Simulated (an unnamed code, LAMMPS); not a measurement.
# Glassy 68SiO2-14MgO-11ZnO-7BaO (mol %) (75 atoms): a short ab initio trajectory

How do the atoms of glassy 68SiO2-14MgO-11ZnO-7BaO (mol %) (75 atoms) move, and what local order do they keep?

Main program and level: unnamed code; Kohn-Sham DFT, PBE, PAW (set soft_2), plane waves.

### 1. Starting point

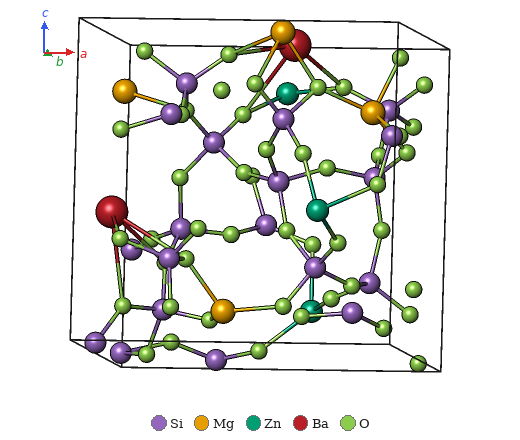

Start, viewed slightly off an axis; silicon purple, magnesium orange, zinc teal, barium red, oxygen green. Bonds to atoms that aren't drawn are left out.

The cell holds 75 atoms: 19 Si, 4 Mg, 3 Zn, 2 Ba and 47 O. Cell: a = 9.925 Å, b = 9.925 Å, c = 9.925 Å, α = 90.0°, β = 90.0°, γ = 90.0°. 75 atoms (19 Si, 4 Mg, 3 Zn, 2 Ba, 47 O) placed at random at 3.15 g/cm³, melted at 4000 K for 10 ps at fixed volume with the Morse and Coulomb pair potential with partial charges (Pedone, Malavasi, Menziani, Cormack and Segre, J. Phys. Chem. B 110, 11780 (2006)). Quenched from 4000 K to 300 K at 25 K/ps and fixed volume, held 5 ps, then minimised at fixed cell.

Before any run, some limits are plain. The quench rate of 25 K/ps is orders of magnitude faster than experiment, which tends to freeze in extra defects. The starting topology of bonds comes from the classical model, and needn't be the one that DFT or experiment would give. The Brillouin zone is sampled at Γ only, in a cell whose shortest periodic width is 10 Å. The levels lack spin–orbit coupling, which is large for the heavy elements here.

### 2. The classical run that made the cell

A classical potential makes the cell, at a small fraction of what the same run would cost in DFT.

This step: classical MD, Morse and Coulomb pair potential with partial charges (Pedone, Malavasi, Menziani, Cormack and Segre, J. Phys. Chem. B 110, 11780 (2006)) (LAMMPS 22 Jul 2025 - Update 4).

Input file in.lmp:

```
# melt-quench of Si19Mg4Zn3Ba2O47
units metal
atom_style charge
boundary p p p
region box block 0 9.9253 0 9.9253 0 9.9253
create_box 5 box
mass 1 28.0850   # Si
mass 2 24.3050   # Mg
mass 3 65.3800   # Zn
mass 4 137.3270   # Ba
mass 5 15.9990   # O
create_atoms 1 random 19 432044 NULL overlap 1.5 maxtry 2000
create_atoms 2 random 4 432051 NULL overlap 1.5 maxtry 2000
create_atoms 3 random 3 432058 NULL overlap 1.5 maxtry 2000
create_atoms 4 random 2 432065 NULL overlap 1.5 maxtry 2000
create_atoms 5 random 47 432072 NULL overlap 1.5 maxtry 2000
pair_style hybrid/overlay pedone 5.5 coul/long 8.0
pair_coeff * * coul/long
pair_coeff 1 5 pedone 0.340554 2.006700 2.100000 1   # Si-O
pair_coeff 2 5 pedone 0.038908 2.281000 2.586153 5   # Mg-O
pair_coeff 3 5 pedone 0.001221 3.150679 2.851850 1   # Zn-O
pair_coeff 4 5 pedone 0.065011 1.547596 3.393410 5   # Ba-O
pair_coeff 5 5 pedone 0.042395 1.379316 3.618701 22   # O-O
set type 1 charge 2.4
set type 2 charge 1.2
set type 3 charge 1.2
set type 4 charge 1.2
set type 5 charge -1.2
kspace_style pppm 1.0e-4
neigh_modify delay 0 every 1 check yes
thermo_style custom step time temp pe press density
thermo_modify norm yes
timestep 0.002
thermo 100
# [... 18 lines left out ...]
thermo 1250
fix md all nvt temp 300 300 0.2
run 2500 post no
unfix md
thermo 100
min_style cg
minimize 0 1e-3 2000 20000
write_dump all custom glass.dump id type xs ys zs modify sort id
```

Run with:

```sh
$ lmp -in in.lmp -log none -nocite
```

Numbers of over 12 decimals in the logs are rounded to 6 here.

What it wrote:

```text
LAMMPS (22 Jul 2025 - Update 4)
Created orthogonal box = (0 0 0) to (9.9253 9.9253 9.9253)
Created 19 atoms
Created 4 atoms
Created 3 atoms
Created 2 atoms
Created 47 atoms
PPPM initialization ...
  G vector (1/distance) = 0.39088648
  grid = 12 12 12
  estimated relative force accuracy = 3.9713653e-05
   Step          Time           Temp          PotEng         Press         Density
         0   0              0             -1.7238147      739014.5       3.1479653
        95   0.19           0             -15.254515      29250.26       3.1479653
Loop for 95 steps with 75 atoms
Minimization stats:
  Stopping criterion = energy tolerance
  Energy initial, next-to-last, final =
     -1.72381465931422  -15.2532069625531   -15.254515228324
  Force two-norm initial, final = 279.84115 1.912663
  Iterations, force evaluations = 95 125
   Step          Time           Temp          PotEng         Press         Density
[... 12 lines left out ...]
[... 1 line left out ...]
Loop for 5000 steps with 75 atoms
   Step          Time           Temp          PotEng         Press         Density
[... 12 lines left out ...]
Loop for 74000 steps with 75 atoms
   Step          Time           Temp          PotEng         Press         Density
[... 1 line left out ...]
     81250   162.5          290.68822     -15.350152     -5554.6839      3.1479653
     82500   165            324.25936     -15.349311     -13242.586      3.1479653
Loop for 2500 steps with 75 atoms
   Step          Time           Temp          PotEng         Press         Density
     82500   165            324.25936     -15.349311     -13242.586      3.1479653
     82522   165.044        324.25936     -15.386535     -9351.9642      3.1479653
Loop for 22 steps with 75 atoms
Minimization stats:
  Stopping criterion = linesearch alpha is zero
  Energy initial, next-to-last, final =
     -15.3493107860292  -15.3865346471798  -15.3865346471798
  Force two-norm initial, final = 11.52601 0.24504959
  Iterations, force evaluations = 22 75
```

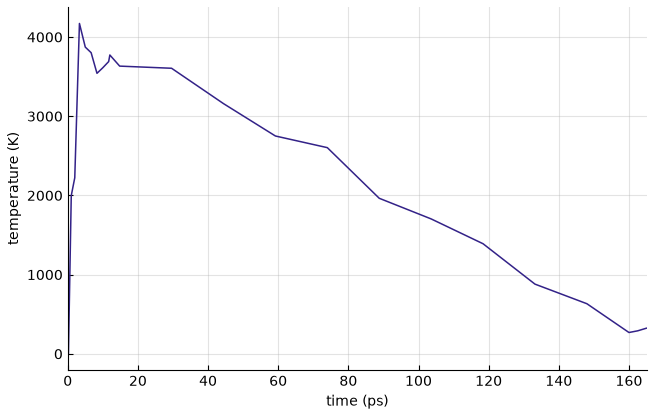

Temperature, plotted against time.

### 3. Dynamics at 400 K

Without a thermostat the total energy must stay constant, which tests forces and time step. The time step is 1.0 fs.

Input file input.yaml:

```yaml
crystal:
  lattice:
    - [9.9253, 0.0, 0.0]
    - [0.0, 9.9253, 0.0]
    - [0.0, 0.0, 9.9253]
  atoms:
    - { symbol: Si, position: [0.82807, 0.63763, 0.24204] }
    - { symbol: Si, position: [0.02529, 0.97637, 0.36351] }
    - { symbol: Si, position: [0.30379, 0.94648, 0.02258] }
    - { symbol: Si, position: [0.33464, 0.60195, 0.66813] }
    - { symbol: Si, position: [0.56746, 0.43565, 0.53569] }
    - { symbol: Si, position: [0.03319, 0.77342, 0.02608] }
    - { symbol: Si, position: [0.61995, 0.17525, 0.70877] }
    - { symbol: Si, position: [0.45119, 0.93424, 0.44166] }
    - { symbol: Si, position: [0.84388, 0.82534, 0.79335] }
    - { symbol: Si, position: [0.29164, 0.03336, 0.70764] }
    - { symbol: Si, position: [0.70375, 0.34819, 0.2638] }
    - { symbol: Si, position: [0.2196, 0.7247, 0.40939] }
    - { symbol: Si, position: [0.8395, 0.6113, 0.56586] }
    - { symbol: Si, position: [0.29066, 0.31911, 0.82694] }
    - { symbol: Si, position: [0.98039, 0.05836, 0.65114] }
    - { symbol: Si, position: [0.27979, 0.13726, 0.26869] }
    - { symbol: Si, position: [0.19817, 0.5457, 0.14301] }
    - { symbol: Si, position: [0.02629, 0.32266, 0.01908] }
    - { symbol: Si, position: [0.874, 0.04045, 0.09957] }
    - { symbol: Mg, position: [0.41992, 0.34332, 0.12384] }
    - { symbol: Mg, position: [0.87012, 0.35676, 0.7476] }
    - { symbol: Mg, position: [0.05836, 0.55756, 0.81961] }
    - { symbol: Mg, position: [0.60995, 0.18095, 0.9786] }
    - { symbol: Zn, position: [0.60795, 0.88577, 0.1725] }
    - { symbol: Zn, position: [0.75423, 0.05542, 0.41736] }
    - { symbol: Zn, position: [0.51742, 0.86987, 0.84507] }
    - { symbol: Ba, position: [0.58496, 0.57306, 0.97064] }
    - { symbol: Ba, position: [0.06071, 0.35931, 0.42844] }
    - { symbol: O, position: [0.13872, 0.6227, 0.01033] }
    - { symbol: O, position: [0.69654, 0.1007, 0.59641] }
    - { symbol: O, position: [0.7158, 0.04109, 0.08642] }
    - { symbol: O, position: [0.89804, 0.97174, 0.75551] }
    - { symbol: O, position: [0.71176, 0.25917, 0.81536] }
    - { symbol: O, position: [0.13981, 0.0063, 0.65632] }
    - { symbol: O, position: [0.39657, 0.96939, 0.59664] }
    - { symbol: O, position: [0.42052, 0.31872, 0.91835] }
    - { symbol: O, position: [0.29725, 0.08491, 0.11362] }
    - { symbol: O, position: [0.70542, 0.51574, 0.58696] }
    - { symbol: O, position: [0.9669, 0.73604, 0.86678] }
    - { symbol: O, position: [0.26584, 0.47248, 0.75603] }
    - { symbol: O, position: [0.86232, 0.63474, 0.40596] }
    - { symbol: O, position: [0.60214, 0.40501, 0.382] }
    - { symbol: O, position: [0.30803, 0.28882, 0.28044] }
    - { symbol: O, position: [0.83046, 0.7468, 0.64625] }
    - { symbol: O, position: [0.29382, 0.97412, 0.86132] }
    - { symbol: O, position: [0.13199, 0.09495, 0.32412] }
    - { symbol: O, position: [0.40684, 0.70366, 0.76457] }
    - { symbol: O, position: [0.17601, 0.8593, 0.06875] }
    - { symbol: O, position: [0.54538, 0.07158, 0.80848] }
    - { symbol: O, position: [0.44794, 0.88094, 0.04696] }
    - { symbol: O, position: [0.79927, 0.47548, 0.21885] }
    - { symbol: O, position: [0.19075, 0.61266, 0.2948] }
    - { symbol: O, position: [0.59886, 0.93047, 0.38278] }
    - { symbol: O, position: [0.79103, 0.23594, 0.33174] }
    - { symbol: O, position: [0.94603, 0.0163, 0.4965] }
    - { symbol: O, position: [0.61348, 0.30762, 0.13903] }
    - { symbol: O, position: [0.36444, 0.79919, 0.40011] }
    - { symbol: O, position: [0.94112, 0.41914, 0.92376] }
    - { symbol: O, position: [0.34932, 0.52234, 0.11106] }
    - { symbol: O, position: [0.95337, 0.51951, 0.63796] }
    - { symbol: O, position: [0.9499, 0.18567, 0.06498] }
    - { symbol: O, position: [0.70356, 0.80365, 0.8618] }
    - { symbol: O, position: [0.09479, 0.41019, 0.14185] }
    - { symbol: O, position: [0.22184, 0.66198, 0.56307] }
    - { symbol: O, position: [0.15994, 0.29471, 0.92332] }
    - { symbol: O, position: [0.10894, 0.84217, 0.3863] }
    - { symbol: O, position: [0.91024, 0.98568, 0.25285] }
    - { symbol: O, position: [0.44317, 0.53019, 0.57047] }
    - { symbol: O, position: [0.94776, 0.69824, 0.15105] }
    - { symbol: O, position: [0.29598, 0.19763, 0.72025] }
    - { symbol: O, position: [0.94147, 0.92155, 0.01773] }
    - { symbol: O, position: [0.97875, 0.21509, 0.66418] }
    - { symbol: O, position: [0.54899, 0.30163, 0.62434] }
    - { symbol: O, position: [0.38181, 0.05316, 0.35577] }
    - { symbol: O, position: [0.69723, 0.71311, 0.19821] }
kpoints:
  mp_grid: { grid: [1, 1, 1] }
hamiltonian:
  xc: pbe
scf:
  occupations: { method: fixed }
output:
  forces: true
  stress: true
md:
  timestep: 1.0
  n_steps: 346
  ensemble: nve
  temperature: 400
  initial_velocities: maxwell_boltzmann
  seed: 329
```

Run with:

```sh
$ dft run input.yaml --threads 4 --pin off --max-ram 8192MiB --backend cpu --events-out ev --progress --plain --runs-dir out
```

What it wrote:

```text
Warning: md: disabling space-group detection — thermal motion breaks the input geometry's symmetry, so no spatial operation reduces the k-mesh or symmetrises the density; time reversal is kept, so that k and −k are solved as one point where they differ and the mesh holds both, and exact exchange and, on two spinor components, a DFT+U term hold to it where the run has them: [...]
Warning: output.stress: scf.convergence.dr2_threshold = 7.5e-8 eV (the default of an md: trajectory) is looser than the 7.5e-9 eV advised for a printed stress (1e-10 eV for each atom of the cell: 75). What an SCF threshold leaves in a stress goes as its square root, and in the free energy as the threshold itself, and one threshold admits the most on a small cell: [...]
Engine: dft, aarch64-unknown-linux-gnu
Pseudopotentials: kind: paw
Pseudopotential: Si, paw, valence charge 4, recommended cutoff 420 eV (normal), Si.paw
Pseudopotential: Mg, paw, valence charge 10, recommended cutoff 420 eV (normal), Mg.paw
Pseudopotential: Zn, paw, valence charge 12, recommended cutoff 420 eV (normal), Zn.paw
Pseudopotential: Ba, paw, valence charge 10, recommended cutoff 420 eV (normal), Ba.paw
Pseudopotential: O, paw, valence charge 6, recommended cutoff 420 eV (normal), O.paw
[... 5 lines on functional and potentials left out ...]
Crystal: 75 atoms, lattice volume = 977.757 Å³
Basis set: ecut = 420 eV, 19213 PW (Γ), exchange–correlation on 144×144×144 points (8 copies of the dense FFT grid, shifted against one another)
Bands: 302, of which v1, the nominal top of the filled ones, is band 227 counted from 1 (226 counted from 0)
Symmetry: 1 space group operations
k-points: 1
[... 11 lines on functional and potentials left out ...]
Initial density: superposition of atomic densities (neutral atoms: chi_scale 0, normalization atom), corrected by the library's trained network
Initial wavefunctions: pseudopotential atomic-orbital guess
Functional: x = pbe(κ = 0.804, μ = 0.219515), c = pbe(β = 0.066725)
SCF iter   1: F=—  HF=-68377.113870 eV  |F-HF|=—  |Δ(HF+E_count)|=         —  Δρ=2.11e-3  dr2=5.43e-2  ethr=1.77e-3  ⟨swp⟩=5.0  Hψ=1033  notcnv=0  defer=72
preconditioner: auto → Resta (q_TF=auto, 2.401 Å⁻¹)  ε∞=3.5  [insulator: Δε(μ)=3.143 eV  Ē_g=15.481 eV  n_scr=250 (ndim 8)  ℏωp=24.3 eV  f_vac=0.112  ε∞_Penn≈3.5]
SCF iter   2: F=—  HF=-68377.114443 eV  |F-HF|=—  |Δ(HF+E_count)|=   5.73e-4  Δρ=1.14e-3  dr2=1.32e-2  ethr=1.20e-5  ⟨swp⟩=3.0  Hψ=536  notcnv=0  defer=73
SCF iter   3: F=—  HF=-68377.116262 eV  |F-HF|=—  |Δ(HF+E_count)|=   1.82e-3  Δρ=4.83e-4  dr2=3.45e-3  ethr=2.91e-6  ⟨swp⟩=2.0  Hψ=404  notcnv=0  defer=66
automatic band count: iteration 3 solves 295 bands in place of 302: the levels show a gap, and the empty bands left out lie too high to hold charge; the band table lists the bands solved (type scf.n_extra_bands for more)
SCF iter   4: F=—  HF=-68377.116203 eV  |F-HF|=—  |Δ(HF+E_count)|=   5.89e-5  Δρ=1.52e-4  dr2=2.84e-4  ethr=7.61e-7  ⟨swp⟩=2.0  Hψ=404  notcnv=0  defer=66
SCF iter   5: F=—  HF=-68377.116213 eV  |F-HF|=—  |Δ(HF+E_count)|=   1.01e-5  Δρ=1.02e-4  dr2=8.02e-5  ethr=6.26e-8  ⟨swp⟩=2.0  Hψ=454  notcnv=0  defer=66
SCF iter   6: F=—  HF=-68377.115826 eV  |F-HF|=—  |Δ(HF+E_count)|=   3.87e-4  Δρ=3.16e-5  dr2=8.73e-6  ethr=1.77e-8  ⟨swp⟩=2.0  Hψ=444  notcnv=0  defer=66
SCF iter   7: F=—  HF=-68377.117043 eV  |F-HF|=—  |Δ(HF+E_count)|=   1.22e-3  Δρ=1.48e-5  dr2=1.99e-6  ethr=1.92e-9  ⟨swp⟩=2.0  Hψ=522  notcnv=0  defer=65
SCF iter   8: F=—  HF=-68377.117044 eV  |F-HF|=—  |Δ(HF+E_count)|=   9.85e-7  Δρ=6.12e-6  dr2=3.45e-7  ethr=4.38e-10  ⟨swp⟩=2.0  Hψ=412  notcnv=0  defer=65
SCF iter   9: F=-68377.117044 eV  HF=-68377.117044 eV  |F-HF|=3.36e-8  |Δ(HF+E_count)|=   2.98e-7  Δρ=2.01e-6  dr2=3.98e-8  ethr=1.65e-11  ⟨swp⟩=4.0  Hψ=964  notcnv=0
SCF 1 converged in 9 iterations: F = -68377.117044 eV  dr2 = 3.98e-8
[...]
md step    11: t =    11.00 fs  T =   418.0 K  F+E_penalty+E_count = -68377.29220661 eV  E_kin = 3.998058 eV  conserved = -68373.29414882 eV  P_inst = 1.6557 GPa  (4 SCF iters)
md step    13: t =    13.00 fs  T =   411.4 K  F+E_penalty+E_count = -68377.22810500 eV  E_kin = 3.935041 eV  conserved = -68373.29306437 eV  P_inst = 0.8352 GPa  (4 SCF iters)
md step    15: t =    15.00 fs  T =   397.2 K  F+E_penalty+E_count = -68377.09098455 eV  E_kin = 3.799786 eV  conserved = -68373.29119836 eV  P_inst = 0.0853 GPa  (4 SCF iters)
md step    17: t =    17.00 fs  T =   386.8 K  F+E_penalty+E_count = -68376.98984549 eV  E_kin = 3.700022 eV  conserved = -68373.28982381 eV  P_inst = -0.5774 GPa  (3 SCF iters)
md step    19: t =    19.00 fs  T =   388.4 K  F+E_penalty+E_count = -68377.00533019 eV  E_kin = 3.715441 eV  conserved = -68373.28988951 eV  P_inst = -1.1463 GPa  (3 SCF iters)
md step    21: t =    21.00 fs  T =   401.5 K  F+E_penalty+E_count = -68377.13214827 eV  E_kin = 3.840729 eV  conserved = -68373.29141947 eV  P_inst = -1.6079 GPa  (4 SCF iters)
md step    23: t =    23.00 fs  T =   416.5 K  F+E_penalty+E_count = -68377.27765153 eV  E_kin = 3.984204 eV  conserved = -68373.29344707 eV  P_inst = -1.9403 GPa  (4 SCF iters)
md step    25: t =    25.00 fs  T =   420.8 K  F+E_penalty+E_count = -68377.32009869 eV  E_kin = 4.025476 eV  conserved = -68373.29462316 eV  P_inst = -2.1280 GPa  (3 SCF iters)
[...]
md step   339: t =   339.00 fs  T =   398.2 K  F+E_penalty+E_count = -68377.10143135 eV  E_kin = 3.808953 eV  conserved = -68373.29247788 eV  P_inst = 1.3905 GPa  (3 SCF iters)
md step   341: t =   341.00 fs  T =   407.6 K  F+E_penalty+E_count = -68377.19196664 eV  E_kin = 3.898385 eV  conserved = -68373.29358157 eV  P_inst = 1.2305 GPa  (4 SCF iters)
md step   343: t =   343.00 fs  T =   410.8 K  F+E_penalty+E_count = -68377.22408914 eV  E_kin = 3.929755 eV  conserved = -68373.29433435 eV  P_inst = 1.0552 GPa  (4 SCF iters)
md step   345: t =   345.00 fs  T =   403.6 K  F+E_penalty+E_count = -68377.15473548 eV  E_kin = 3.860571 eV  conserved = -68373.29416458 eV  P_inst = 0.8941 GPa  (4 SCF iters)
md step   346: t =   346.00 fs  T =   396.2 K  F+E_penalty+E_count = -68377.08377141 eV  E_kin = 3.790117 eV  conserved = -68373.29365435 eV  P_inst = 0.8210 GPa  (8 SCF iters)
SCF converged after 8 iterations
Free energy (F): -68377.083771 eV
Harris-Foulkes:  -68377.083771 eV  (|F-HF|=2.41e-8)
Internal energy: -68377.083771 eV  (E = F + TS)
E sigma→0 (E₀):  -68377.083771 eV
Fermi energy:    4.543375 eV
--- Per-component energies (eV) ---
  E_band       = -2594.940368
  E_kinetic    = 10245.465637
  E_local      = -37001.536147  (includes V_loc(G=0)·N_el)
  E_nonlocal   = 5062.875036
  E_hartree    = 14098.748501
  E_xc         = -5412.214918
  E_vxc        = -5934.212180  (∫ρ·V_xc dr)
  E_paw        = -34327.335864  (= ΣΔE_a)
  E_vpaw       = -3165.154279  (= ΣTr[D̂ρ^β])
  E_aug_tail   = 0.117893  (compensation charges beyond the density's cutoff)
  E_ewald      = -21043.203909
  E_smearing   = -0.000000  (= −TS)
  E_closure    = 0.000000  (closes the sum)
  Σ components = -68377.083771   (vs F -68377.083771, Δ=0.00e0)
--- Forces (eV/Å), atoms counted from 1 ---
  atom   1  Si     1.57540987     1.36224284     0.94875815
  atom   2  Si     0.51114180    -0.17068868     0.09568170
  atom   3  Si     0.21237257    -0.40576391     0.28458471
  atom   4  Si     2.77858148     0.44052042     0.00649937
  atom   5  Si    -0.30809673    -0.54665435     0.08920240
  atom   6  Si     0.30141100    -0.84277038     0.90677331
  atom   7  Si     0.08984978    -0.43540586    -1.59090603
  atom   8  Si     0.85774477     1.69396606     0.88668533
  atom   9  Si    -0.49828663    -1.50374186     0.22666110
  atom  10  Si     1.18189671    -0.46597896    -0.15772250
  atom  11  Si     0.14189883     0.42550210    -1.52480557
  atom  12  Si     1.20098062     0.11863119    -0.81888207
  atom  13  Si    -1.40328484     2.67982779    -0.68046977
  atom  14  Si    -1.78776291     1.02119713    -0.26512754
[...]
atom  74  O      0.98568104    -1.00852206     1.31376238
  atom  75  O      1.36155992    -2.63422089     0.39652033
  max |Σ_I F_I| component: 4.94e-5 eV/Å
--- Stress (GPa, compression-positive) ---
        0.562809      -1.731154       1.251560
       -1.731152       2.198899       1.077612
        1.251562       1.077612      -1.557751
  P = ⅓ Tr σ = 0.4013 GPa (4.013 kbar)
--- MD trajectory: 346 steps, t = 0.0 → 346.0 fs ---
  final state: T = 396.2 K   F+E_penalty+E_count = -68377.08377141 eV   E_kin = 3.790117 eV
  conserved energy: peak-to-peak 5.797e-3 eV (7.730e-5 eV/atom) over 346.0 fs
```

Wall time 26 min (4 threads of Arm Neoverse V2, shared host); peak memory 1.3 GiB.

In the SCF lines HF is the Harris–Foulkes energy and dr2 the Hartree energy of the density residual, in eV; the loop may stop once dr2 is under the threshold and the program's other checks hold. Hψ counts applications of the Hamiltonian.

The program notes that the SCF threshold is loose for the stress and it switched symmetry off.

[end of part 1 of 3]

[Logs are printed without paths, hosts, clocks, repeated set-up lines and the standing remarks that a program may print on its own settings, such as how far it seeks lower states.]

[Hosts, paths, dates, database ids (printed as entryN), source tags and the programs' standing remarks are cut or masked in the printed files.]
